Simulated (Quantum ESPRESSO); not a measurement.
# TiFe: 7 runs along one coordinate

System: TiFe (2 atoms in the cell).
Method: Kohn-Sham DFT of a periodic cell, PBE, SSSP 1.3 efficiency PBE, spin-polarised (Quantum ESPRESSO 7.5).

The 7 runs differ only in the geometry, by an even scaling of the cell at fixed fractional positions. The structure derives from an entry of the Crystallography Open Database.

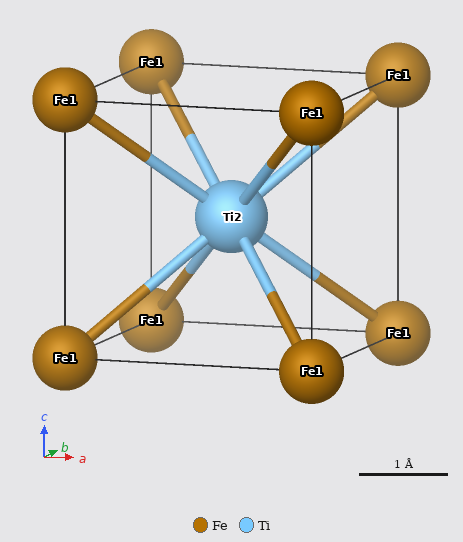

Figure 1. The structure of run 4 (ball-and-stick view of the cell of the calculation, seen slightly off an axis; atoms are numbered from 1 in the order of the input).

**The input of run 4**
```
&CONTROL
  calculation = 'scf'
  prefix = 'pwscf'
  outdir = './tmp'
  pseudo_dir = './pseudo'
  tprnfor = .true.
  tstress = .true.
  disk_io = 'low'
/
&SYSTEM
  ibrav = 0
  nat = 2
  ntyp = 2
  ecutwfc = 64
  ecutrho = 782
  nbnd = 24
  occupations = 'smearing'
  smearing = 'fd'
  degauss = 0.00367493
  nspin = 2
  starting_magnetization(1) = 0.1875
  starting_magnetization(2) = 0.0833
/
&ELECTRONS
  conv_thr = 4d-10
  electron_maxstep = 120
  mixing_beta = 0.3
/
ATOMIC_SPECIES
Fe    55.8450 Fe.pbe-spn-kjpaw_psl.0.2.1.UPF
Ti    47.8670 ti_pbe_v1.4.uspp.F.UPF
CELL_PARAMETERS angstrom
   2.9760000000    0.0000000000    0.0000000000
   0.0000000000    2.9760000000    0.0000000000
   0.0000000000    0.0000000000    2.9760000000
ATOMIC_POSITIONS crystal
Fe     0.0000000000    0.0000000000    0.0000000000
Ti     0.5000000000    0.5000000000    0.5000000000
K_POINTS automatic
9 9 9 0 0 0
```

**File pp_density.in of run 4**
```
&INPUTPP
  prefix = 'pwscf'
  outdir = './tmp'
  filplot = 'density.dat'
  plot_num = 0
/
&PLOT
  nfile = 1
  filepp(1) = 'density.dat'
  iflag = 3
  output_format = 6
  fileout = 'density.cube'
/
```

**File pp_potential.in of run 4**
```
&INPUTPP
  prefix = 'pwscf'
  outdir = './tmp'
  filplot = 'potential.dat'
  plot_num = 11
/
&PLOT
  nfile = 1
  filepp(1) = 'potential.dat'
  iflag = 3
  output_format = 6
  fileout = 'potential.cube'
/
```

**File pp_spin.in of run 4**
```
&INPUTPP
  prefix = 'pwscf'
  outdir = './tmp'
  filplot = 'spin.dat'
  plot_num = 6
/
&PLOT
  nfile = 1
  filepp(1) = 'spin.dat'
  iflag = 3
  output_format = 6
  fileout = 'spin.cube'
/
```

Command:
```bash
OMP_NUM_THREADS=1 pw.x -in pw.in > pw.out
OMP_NUM_THREADS=1 pp.x -in pp_density.in > pp_density.out
OMP_NUM_THREADS=1 pp.x -in pp_potential.in > pp_potential.out
OMP_NUM_THREADS=1 pp.x -in pp_spin.in > pp_spin.out
```

Run 3 has the same physical settings and fractional positions; its lattice vectors (Å) are:
```
   2.956026    0.000000    0.000000
   0.000000    2.956026    0.000000
   0.000000    0.000000    2.956026
```

**Results, with one run withheld**

| run | volume per atom (Å³) | free energy per atom, from the lowest run given (meV) | pressure (GPa) |
| --- | --- | --- | --- |
| 1 | 12.388 | 10.30 | 7.26 |
| 2 | 12.651 | 0.00 | 2.73 |
| 3 | 12.915 | ? | ? |
| 4 | 13.179 | 0.08 | −5.00 |
| 5 | 13.442 | 9.13 | −8.31 |
| 6 | 13.706 | 23.35 | −11.28 |
| 7 | 13.969 | 42.32 | −13.97 |

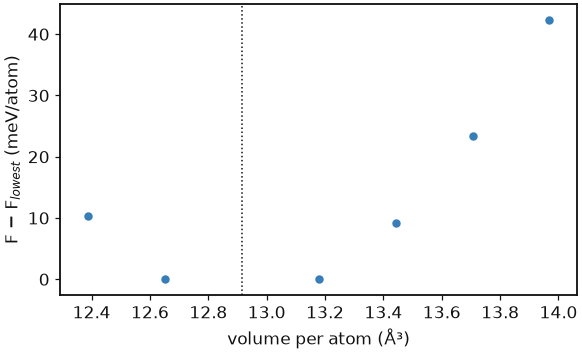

Figure 2. Free energy per atom of the runs given; the dotted line marks run 3.

What should run 3 give?

A cubic polynomial in V^(−2/3) (the Birch–Murnaghan form), fitted to the 6 runs given, misses them by at most 0.03 meV per atom. With x = V^(−2/3) − 0.17902 Å⁻², it reads F = 0.65471 − 2837.2 x + 5.2453e+05 x² + 1.4251e+05 x³ (meV per atom). At run 3 it gives −3.18 meV per atom, and the run itself gives −3.14. The slope of the fit gives a pressure −dF/dV of −0.09 GPa there, and the run prints −1.33 GPa. The two needn't agree exactly: the fit is approximate, and the printed stress is taken on a finite basis. The fit has its minimum at 12.909 Å³ per atom, where V d²F/dV² gives 192 GPa: the bulk modulus at this level, since symmetry fixes the shape and the positions.

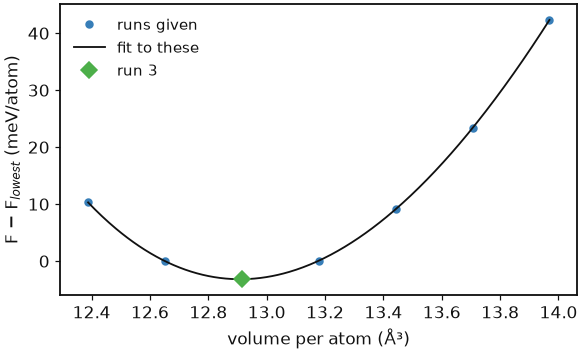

Figure 3. The fit and the withheld run.

**Some lines of the output (run 3)**
```
[...]
     total energy              =    -448.57936143 Ry
     total energy              =    -448.57965259 Ry
     total energy              =    -448.57952500 Ry
     total energy              =    -448.57972349 Ry
     total energy              =    -448.57973101 Ry
     total energy              =    -448.57974427 Ry
     total energy              =    -448.57974553 Ry
     total energy              =    -448.57974612 Ry
     total energy              =    -448.57974637 Ry
     the Fermi energy is    17.2904 ev
!    total energy              =    -448.57974656 Ry
     The total energy is F=E-TS. E is the sum of the following terms:
     Computing stress (Cartesian axis) and pressure
          total   stress  (Ry/bohr**3)                   (kbar)     P=      -13.30
```

Notes on the run: negative rho.

Timing: 7 timed runs behind this (PBE single point; inputs of 2 atoms) needed 2.1 to 2.6 min of wall time each (median 2.4 min), on one thread of Arm Neoverse V1. The hosts were shared, so the times are rough.
